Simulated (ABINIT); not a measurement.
**Li3OBr (Pm-3m): G0W0 in ABINIT against the k mesh**

How does the gap of Li3OBr (Pm-3m) converge in the k mesh?

Main program and level: ABINIT 10.8.3; LDA and many-body steps on it, plane waves.

## (1) Set-up

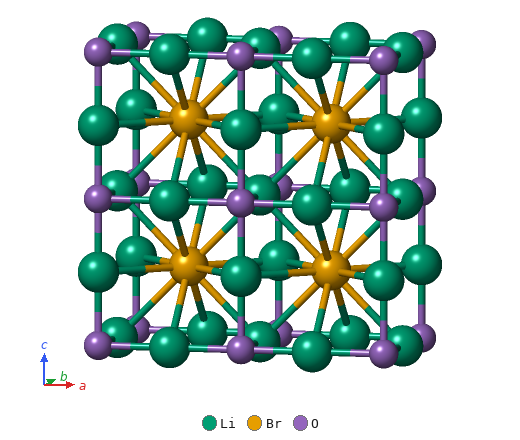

Start, viewed slightly off an axis; lithium teal, bromine orange, oxygen purple. 2×1×2 cells are drawn. Some periodic images of atoms are drawn too.

The cell and positions are those that the Materials Project relaxed with its own functionals (PBE, PBE+U or r2SCAN), kept fixed.

## (2) Empty states on the mesh, 2×2×2 mesh, 119 bands

This step: ABINIT 10.8.3; DFT, LDA, plane waves, norm-conserving pseudopotentials.

The sums over transitions need many empty states on a uniform mesh; this step solves for them.

The input, run.abi:

```
acell 3*1.0 Angstrom
rprim 
  3.948643000000 0.000000000000 0.000000000000
  0.000000000000 3.948643000000 0.000000000000
  0.000000000000 0.000000000000 3.948643000000
ntypat 3
znucl 3 35 8
natom 5
typat 1 1 1 2 3
xred 
  0.500000000000 0.000000000000 0.000000000000
  0.000000000000 0.000000000000 0.500000000000
  0.000000000000 0.500000000000 0.000000000000
  0.500000000000 0.500000000000 0.500000000000
  0.000000000000 0.000000000000 0.000000000000
pp_dirpath "pseudos"
pseudos "Li.upf, Br.upf, O.upf"
ecut 36
ngkpt 2 2 2
nshiftk 1
shiftk 0 0 0
kptopt 1
chksymbreak 0
irdden 1
istwfk *1
nband 119
prtvol 0
optdriver 6
gwr_task "HDIAGO"
paral_kgb 0
occopt 1
indata_prefix "in"
outdata_prefix "out"
tmpdata_prefix "tmp"
```

Started as:

```console
$ OMP_NUM_THREADS=1 mpirun -n 4 abinit run.abi > log
```

Numbers of over 12 decimals in the logs are rounded to 6 here.

The log of the run:

```text
.Version 10.8.3 of ABINIT. v10.8.2 released Aug 2026.

 Symmetries : space group Pm -3 m (#221); Bravais cP (primitive cubic)
[... echo of the input left out ...]
== DATASET  1 ==================================================================
-   mpi_nproc: 4, omp_nthreads: 1 (-1 if OMP is not activated)

--- !DatasetInfo
iteration_state: {dtset: 1, }
dimensions: {natom: 5, nkpt: 4, mband: 119, nsppol: 1, nspinor: 1, nspden: 1, mpw: 4337, }
cutoff_energies: {ecut:  36.0, pawecutdg:  -1.0, }
[...]
Direct band gap semiconductor
 Fundamental gap:     4.253 (eV)
   VBM:     1.879 (eV) at k: [ 5.0000E-01,  5.0000E-01,  0.0000E+00]
   CBM:     6.132 (eV) at k: [ 5.0000E-01,  5.0000E-01,  0.0000E+00]
 Direct gap:         4.253 (eV) at k: [ 5.0000E-01,  5.0000E-01,  0.0000E+00]

== END DATASET(S) ==============================================================
================================================================================

 -outvars: echo values of variables after computation  --------
           etotal      0.0000000000E+00
            nband         119
             nkpt           4
          spgroup         221
 [... the other variables as echoed above ...]

 Calculation completed.
```

The job ended after 1.8 min (4 MPI ranks of Arm Neoverse N1, shared host; peak memory 4.2 GiB).

Numbers from this step:

```yaml
gap: 4.253 eV
k_of_the_valence_top: 0.5, 0.5, 0
k_of_the_conduction_bottom: 0.5, 0.5, 0
least_direct_gap: 4.253 eV
k_points_computed: 4
lowest_point_of_the_top_converged_band_above_the_valence_top: 72.5168 eV
```

On this mesh the gap is 4.253 eV.

The density comes from a self-consistent run that is not shown.

## (3) Empty states on the mesh, 1×1×1 mesh, 40 bands

Edit run.abi of step 2 so:

```diff
@@ -18,3 +18,3 @@
 ecut 36
-ngkpt 2 2 2
+ngkpt 1 1 1
 nshiftk 1
@@ -23,10 +23,10 @@
 chksymbreak 0
+iscf -2
 irdden 1
 istwfk *1
-nband 119
+nband 40
+nbdbuf 4
+tolwfr 1e-09
+nstep 60
 prtvol 0
-optdriver 6
-gwr_task "HDIAGO"
-paral_kgb 0
-occopt 1
 indata_prefix "in"
```

The log of the run:

```text
.Version 10.8.3 of ABINIT. v10.8.2 released Aug 2026.

 Symmetries : space group Pm -3 m (#221); Bravais cP (primitive cubic)
[... echo of the input left out ...]
== DATASET  1 ==================================================================
-   mpi_nproc: 4, omp_nthreads: 1 (-1 if OMP is not activated)
-    --> not optimal distribution: autoparal keyword recommended in input file <--

--- !DatasetInfo
iteration_state: {dtset: 1, }
dimensions: {natom: 5, nkpt: 1, mband: 40, nsppol: 1, nspinor: 1, nspden: 1, mpw: 4337, }
cutoff_energies: {ecut:  36.0, pawecutdg:  -1.0, }
[...]
kpt#   1, nband= 40, wtk=  1.00000, kpt=  0.0000  0.0000  0.0000 (reduced coord)
[...]
0.80543    0.82348    0.82348    0.82348    0.82771    0.82771    0.82771    0.87126
   0.91580    1.09176    1.09176    1.18301    1.18301    1.18301    1.35099    1.35278

== END DATASET(S) ==============================================================
================================================================================

 -outvars: echo values of variables after computation  --------
            nband          40
             nkpt           1
          spgroup         221
 [... the other variables as echoed above ...]

 Calculation completed.
```

Elapsed: 9.1 s, on 4 MPI ranks; peak memory 0.25 GiB; 36 s of CPU time.

This step gave:

```
gap                                                           : 4.876 eV
k of the valence top                                          : 0, 0, 0
k of the conduction bottom                                    : 0, 0, 0
least direct gap                                              : 4.876 eV
k points computed                                             : 1
lowest point of the top converged band, above the valence top : 30.73 eV
```

On this mesh the gap is 4.876 eV.

## (4) Empty states on the mesh, 4×4×4 mesh, 40 bands

Edit run.abi of step 3 so:

```diff
@@ -18,3 +18,3 @@
 ecut 36
-ngkpt 1 1 1
+ngkpt 4 4 4
 nshiftk 1
```

The log of the run:

```text
.Version 10.8.3 of ABINIT. v10.8.2 released Aug 2026.

 Symmetries : space group Pm -3 m (#221); Bravais cP (primitive cubic)
[... echo of the input left out ...]
== DATASET  1 ==================================================================
-   mpi_nproc: 4, omp_nthreads: 1 (-1 if OMP is not activated)

--- !DatasetInfo
iteration_state: {dtset: 1, }
dimensions: {natom: 5, nkpt: 10, mband: 40, nsppol: 1, nspinor: 1, nspden: 1, mpw: 4337, }
cutoff_energies: {ecut:  36.0, pawecutdg:  -1.0, }
[...]
0.80543    0.82348    0.82348    0.82348    0.82771    0.82771    0.82771    0.87126
   0.91580    1.09176    1.09176    1.18301    1.18301    1.18301    1.35099    1.35278
 prteigrs : prtvol=0 or 1, do not print more k-points.

== END DATASET(S) ==============================================================
================================================================================

 -outvars: echo values of variables after computation  --------
            nband          40
             nkpt          10
          spgroup         221
 [... the other variables as echoed above ...]

 Calculation completed.
```

Wall time 22 s (4 MPI ranks); peak memory 0.29 GiB; 88 s of CPU time.

This step gave:

| Quantity | Value |
| --- | --- |
| gap | 4.253 eV |
| k of the valence top | 0.5, 0.5, 0 |
| k of the conduction bottom | 0.5, 0.5, 0 |
| least direct gap | 4.253 eV |
| k points computed | 10 |
| lowest point of the top converged band, above the valence top | 26.25 eV |

On this mesh the gap is 4.253 eV.

## (5) Screening, 1×1×1 mesh, 36 bands, screening to 106.1 eV

The RPA dielectric matrix is built and inverted for each q.

This step: RPA screening on LDA, plane waves, norm-conserving pseudopotentials.

Edit run.abi of step 4 so:

```diff
@@ -18,3 +18,3 @@
 ecut 36
-ngkpt 4 4 4
+ngkpt 1 1 1
 nshiftk 1
@@ -23,10 +23,11 @@
 chksymbreak 0
-iscf -2
-irdden 1
 istwfk *1
-nband 40
-nbdbuf 4
-tolwfr 1e-09
-nstep 60
-prtvol 0
+occopt 1
+irdwfk 1
+optdriver 3
+nband 36
+ecuteps 3.9
+inclvkb 2
+awtr 1
+symchi 1
 indata_prefix "in"
```

The log of the run:

```text
.Version 10.8.3 of ABINIT. v10.8.2 released Aug 2026.

 Symmetries : space group Pm -3 m (#221); Bravais cP (primitive cubic)
[... echo of the input left out ...]
== DATASET  1 ==================================================================
-   mpi_nproc: 4, omp_nthreads: 1 (-1 if OMP is not activated)

--- !DatasetInfo
iteration_state: {dtset: 1, }
dimensions: {natom: 5, nkpt: 1, mband: 36, nsppol: 1, nspinor: 1, nspden: 1, mpw: 4337, }
cutoff_energies: {ecut:  36.0, pawecutdg:  -1.0, }
electrons: {nelect:   2.20000000E+01, charge:   0.00000000E+00, occopt:   1.00000000E+00, tsmear:   1.00000000E-02, }

 SCREENING: Calculation of the susceptibility and dielectric matrices

 Based on a program developped by R.W. Godby, V. Olevano, G. Onida, and L. Reining.
 Incorporated in ABINIT by V. Olevano, G.-M. Rignanese, and M. Torrent.
.Using double precision arithmetic ; gwpc =  8

[... cell and pseudopotentials left out ...]
--------------------------------------------------------------------------------

 ==== K-mesh for the wavefunctions ====
 Number of points in the irreducible wedge :     1
[... list of points left out ...]
 Together with 48 symmetry operations and time-reversal symmetry
 yields     1 points in the full Brillouin Zone.

 ==== Q-mesh for the screening function ====
 Number of points in the irreducible wedge :     1
[... list of points left out ...]
 Together with 48 symmetry operations and time-reversal symmetry
 yields     1 points in the full Brillouin Zone.

 setmesh: FFT mesh size selected  =    27x   27x   27
          total number of points  =        19683

 vcoul_init : cutoff-mode = AUXILIARY_FUNCTION
 q-points for optical limit:   1
     1)      0.000010    0.000020    0.000030

- screening: taking advantage of time-reversal symmetry
- Maximum band index for partially occupied states nbvw = 11
- Remaining bands to be divided among processors   nbcw = 25
- Number of bands treated by each node ~6

 Number of electrons calculated from density =   22.0000; Expected =   22.0000
 average of density, n =  0.052952
 r_s =    1.6520
 omega_plasma =   22.1971 [eV]

 calculating chi0 at frequencies [eV] :
  1    0.000000E+00    0.000000E+00
  2    0.000000E+00    2.219713E+01

--------------------------------------------------------------------------------
  q-point number  1        q = ( 0.000000, 0.000000, 0.000000) [r.l.u.]
--------------------------------------------------------------------------------
[... chi0 elements left out ...]
 For q-point:  0.000010 0.000020 0.000030
  dielectric constant =   6.1009
  dielectric constant without local fields =   6.9706

  Average fulfillment of the sum rule on Im[epsilon] for q-point    1 :     33.91  [%]
[... wings left out ...]
== END DATASET(S) ==============================================================
================================================================================

 -outvars: echo values of variables after computation  --------
           etotal      0.0000000000E+00
            nband          36
             nkpt           1
          spgroup         221
 [... the other variables as echoed above ...]

 Calculation completed.
```

Wall time 3.9 s (4 MPI ranks); peak memory 0.22 GiB.

Numbers from this step:

| Property | Result |
| --- | --- |
| ε∞ with local fields, on this mesh, along the program's q direction | 6.101 |
| the same without local fields | 6.971 |
| plasma frequency | 22.20 eV |
| plane waves in the screening matrix | 171 |

Local fields lower ε∞ by 12 %. On a Γ-centred mesh this coarse the value itself is usually too large, while a short band sum pulls it down.

## (6) 1×1×1

This step: G0W0 on LDA, plane waves, norm-conserving pseudopotentials.

Edit run.abi of step 5 so:

```diff
@@ -26,8 +26,15 @@
 irdwfk 1
-optdriver 3
+optdriver 4
 nband 36
+gwcalctyp 0
+ecutsigx 36
+symsigma 1
+nkptgw 1
+kptgw 
+  0.0000000000 0.0000000000 0.0000000000
+bdgw 
+  9 14
 ecuteps 3.9
-inclvkb 2
-awtr 1
-symchi 1
+irdscr 1
+ppmodel 1
 indata_prefix "in"
```

The log of the run:

```text
.Version 10.8.3 of ABINIT. v10.8.2 released Aug 2026.

 Symmetries : space group Pm -3 m (#221); Bravais cP (primitive cubic)
[... echo of the input left out ...]
== DATASET  1 ==================================================================
-   mpi_nproc: 4, omp_nthreads: 1 (-1 if OMP is not activated)

--- !DatasetInfo
iteration_state: {dtset: 1, }
dimensions: {natom: 5, nkpt: 1, mband: 36, nsppol: 1, nspinor: 1, nspden: 1, mpw: 4337, }
cutoff_energies: {ecut:  36.0, pawecutdg:  -1.0, }
electrons: {nelect:   2.20000000E+01, charge:   0.00000000E+00, occopt:   1.00000000E+00, tsmear:   1.00000000E-02, }

 SIGMA: Calculation of the GW corrections

 Based on a program developped by R.W. Godby, V. Olevano, G. Onida, and L. Reining.
 Incorporated in ABINIT by V. Olevano, G.-M. Rignanese, and M. Torrent.
.Using double precision arithmetic ; gwpc =  8

[... cell and pseudopotentials left out ...]
--------------------------------------------------------------------------------

 ==== K-mesh for the wavefunctions ====
 Number of points in the irreducible wedge :     1
[... list of points left out ...]
 Together with 48 symmetry operations and time-reversal symmetry
 yields     1 points in the full Brillouin Zone.

 ==== Q-mesh for screening function ====
 Number of points in the irreducible wedge :     1
[... list of points left out ...]
 Together with 48 symmetry operations and time-reversal symmetry
 yields     1 points in the full Brillouin Zone.

 vcoul_init : cutoff-mode = AUXILIARY_FUNCTION
 q-points for optical limit:   1
     1)      0.000010    0.000020    0.000030
 setmesh: FFT mesh size selected  =    45x   45x   45
          total number of points  =        91125

 Number of electrons calculated from density =   22.0000; Expected =   22.0000
 average of density, n =  0.052952
 r_s =    1.6520
 omega_plasma =   22.1971 [eV]

 === KS Band Gaps ===
  >>>> For spin  1
   Minimum direct gap =   4.8762 [eV], located at k-point      :   0.0000  0.0000  0.0000
   Fundamental gap    =   4.8762 [eV], Top of valence bands at :   0.0000  0.0000  0.0000
                                       Bottom of conduction at :   0.0000  0.0000  0.0000
 SIGMA fundamental parameters:
 PLASMON POLE MODEL  1
 number of plane-waves for SigmaX                 4337
 number of plane-waves for SigmaC and W            171
 number of plane-waves for wavefunctions          4337
 number of bands                                    36
 number of independent spin polarizations            1
 number of spinorial components                      1
 number of k-points in IBZ                           1
 number of q-points in IBZ                           1
 number of symmetry operations                      48
 number of k-points in BZ                            1
 number of q-points in BZ                            1
 number of frequencies for dSigma/dE                 9
 frequency step for dSigma/dE [eV]                0.25
 number of omega for Sigma on real axis              0
 max omega for Sigma on real axis  [eV]           0.00
 zcut for avoiding poles [eV]                     0.10

 EPSILON^-1 parameters (SCR file):
 dimension of the eps^-1 matrix on file            171
 dimension of the eps^-1 matrix used               171
 number of plane-waves for wavefunctions          4337
 number of bands                                    36
 number of q-points in IBZ                           1
 number of frequencies                               2
 number of real frequencies                          1
 number of imag frequencies                          1

 matrix elements of self-energy operator (all in [eV])

 Perturbative Calculation

--- !SelfEnergy_ee
iteration_state: {dtset: 1, }
kpoint     : [   0.000,    0.000,    0.000, ]
spin       : 1
KS_gap     :    4.876
QP_gap     :    6.181
Delta_QP_KS:    1.305
data: !SigmaeeData |
     Band     E0 <VxcDFT>   SigX SigC(E0)      Z dSigC/dE  Sig(E)    E-E0       E
        9   1.464 -16.935 -24.429   6.191   0.741  -0.350 -17.900  -0.965   0.499
       10   1.464 -16.935 -24.429   6.191   0.741  -0.350 -17.900  -0.965   0.499
       11   1.464 -16.935 -24.429   6.191   0.741  -0.350 -17.900  -0.965   0.499
       12   6.340  -9.940  -4.181  -5.322   0.776  -0.288  -9.601   0.339   6.680
       13   8.012  -8.190  -2.560  -5.388   0.780  -0.283  -8.001   0.189   8.201
       14   8.012  -8.190  -2.560  -5.388   0.780  -0.283  -8.001   0.189   8.201

 New Fermi energy :        1.319040E-01 Ha ,    3.589291E+00 eV

 === QP Band Gaps ===
  >>>> For spin  1
   Minimum direct gap =   6.1810 [eV], located at k-point      :   0.0000  0.0000  0.0000
   Fundamental gap    =   6.1810 [eV], Top of valence bands at :   0.0000  0.0000  0.0000
                                       Bottom of conduction at :   0.0000  0.0000  0.0000

== END DATASET(S) ==============================================================
================================================================================

 -outvars: echo values of variables after computation  --------
           etotal      0.0000000000E+00
            nband          36
             nkpt           1
          spgroup         221
 [... the other variables as echoed above ...]

 Calculation completed.
```

Elapsed: 4.1 s, on 4 MPI ranks; peak memory 0.21 GiB; 16 s of CPU time.

Numbers from this step:

* G0W0 gap on the points computed: 6.181 eV
* starting gap on the mesh: 4.876 eV
* k of the valence top: 0, 0, 0
* k of the conduction bottom: 0, 0, 0
* Z at the valence top: 0.741
* Z at the conduction bottom: 0.776
* least direct G0W0 gap on the computed points: 6.181 eV

## (7) Screening, 2×2×2 mesh, 36 bands, screening to 106.1 eV

This step: RPA screening on LDA, plane waves, norm-conserving pseudopotentials.

Edit run.abi of step 6 so:

```diff
@@ -18,3 +18,3 @@
 ecut 36
-ngkpt 1 1 1
+ngkpt 2 2 2
 nshiftk 1
@@ -26,15 +26,8 @@
 irdwfk 1
-optdriver 4
+optdriver 3
 nband 36
-gwcalctyp 0
-ecutsigx 36
-symsigma 1
-nkptgw 1
-kptgw 
-  0.0000000000 0.0000000000 0.0000000000
-bdgw 
-  9 14
 ecuteps 3.9
-irdscr 1
-ppmodel 1
+inclvkb 2
+awtr 1
+symchi 1
 indata_prefix "in"
```

The log of the run:

```text
.Version 10.8.3 of ABINIT. v10.8.2 released Aug 2026.

 Symmetries : space group Pm -3 m (#221); Bravais cP (primitive cubic)
[... echo of the input left out ...]
== DATASET  1 ==================================================================
-   mpi_nproc: 4, omp_nthreads: 1 (-1 if OMP is not activated)

--- !DatasetInfo
iteration_state: {dtset: 1, }
dimensions: {natom: 5, nkpt: 4, mband: 36, nsppol: 1, nspinor: 1, nspden: 1, mpw: 4337, }
cutoff_energies: {ecut:  36.0, pawecutdg:  -1.0, }
electrons: {nelect:   2.20000000E+01, charge:   0.00000000E+00, occopt:   1.00000000E+00, tsmear:   1.00000000E-02, }

 SCREENING: Calculation of the susceptibility and dielectric matrices

 Based on a program developped by R.W. Godby, V. Olevano, G. Onida, and L. Reining.
 Incorporated in ABINIT by V. Olevano, G.-M. Rignanese, and M. Torrent.
.Using double precision arithmetic ; gwpc =  8

[... cell and pseudopotentials left out ...]
--------------------------------------------------------------------------------

 ==== K-mesh for the wavefunctions ====
 Number of points in the irreducible wedge :     4
[... list of points left out ...]
 Together with 48 symmetry operations and time-reversal symmetry
 yields     8 points in the full Brillouin Zone.

 ==== Q-mesh for the screening function ====
 Number of points in the irreducible wedge :     4
[... list of points left out ...]
 Together with 48 symmetry operations and time-reversal symmetry
 yields     8 points in the full Brillouin Zone.

 setmesh: FFT mesh size selected  =    27x   27x   27
          total number of points  =        19683

 vcoul_init : cutoff-mode = AUXILIARY_FUNCTION
 q-points for optical limit:   1
     1)      0.000010    0.000020    0.000030

- screening: taking advantage of time-reversal symmetry
- Maximum band index for partially occupied states nbvw = 11
- Remaining bands to be divided among processors   nbcw = 25
- Number of bands treated by each node ~6

 Number of electrons calculated from density =   22.0000; Expected =   22.0000
 average of density, n =  0.052952
 r_s =    1.6520
 omega_plasma =   22.1971 [eV]

 calculating chi0 at frequencies [eV] :
  1    0.000000E+00    0.000000E+00
  2    0.000000E+00    2.219713E+01

--------------------------------------------------------------------------------
  q-point number  1        q = ( 0.000000, 0.000000, 0.000000) [r.l.u.]
--------------------------------------------------------------------------------
[... chi0 elements left out ...]
 For q-point:  0.000010 0.000020 0.000030
  dielectric constant =   4.4699
  dielectric constant without local fields =   5.0096

  Average fulfillment of the sum rule on Im[epsilon] for q-point    1 :     35.42  [%]
[... wings left out ...]
  q-point number  2        q = ( 0.500000, 0.000000, 0.000000) [r.l.u.]
--------------------------------------------------------------------------------
[... chi0 elements left out ...]
  Average fulfillment of the sum rule on Im[epsilon] for q-point    2 :     48.63  [%]

 [... 2 further q-points ...]
```

It took 6 s on 4 MPI ranks; peak memory 0.24 GiB; 24 s of CPU time.

This step gave:

```yaml
eps_infinity_with_local_fields_on_this_mesh_along_the_program_s_q_direction: 4.470
the_same_without_local_fields: 5.010
plasma_frequency: 22.20 eV
plane_waves_in_the_screening_matrix: 171
```

(Part 1 of 2 ends here.)

[Paths, hosts, dates, memory and timing lines, banners, echoed tables and standing remarks are left out of the program output.]

[Logs are printed without paths, hosts, clocks, repeated set-up lines and the standing remarks that a program may print on its own settings, such as how far it seeks lower states.]

[Runs of the session that timed out or met a known fault of the program may be left out.]

[Hosts, paths, dates, database ids (printed as entryN), source tags and the programs' standing remarks are cut or masked in the printed files.]

[G0W0 gaps are taken among the corrected bands and points alone; a level outside them can change the order at an edge.]

[Where the unnamed code stands beside ABINIT at settings called matched, ABINIT's density can come from a denser mesh and the files from another edition; pairs whose starting gaps differed by over 0.03 eV were left out, so agreement reads better than it is.]
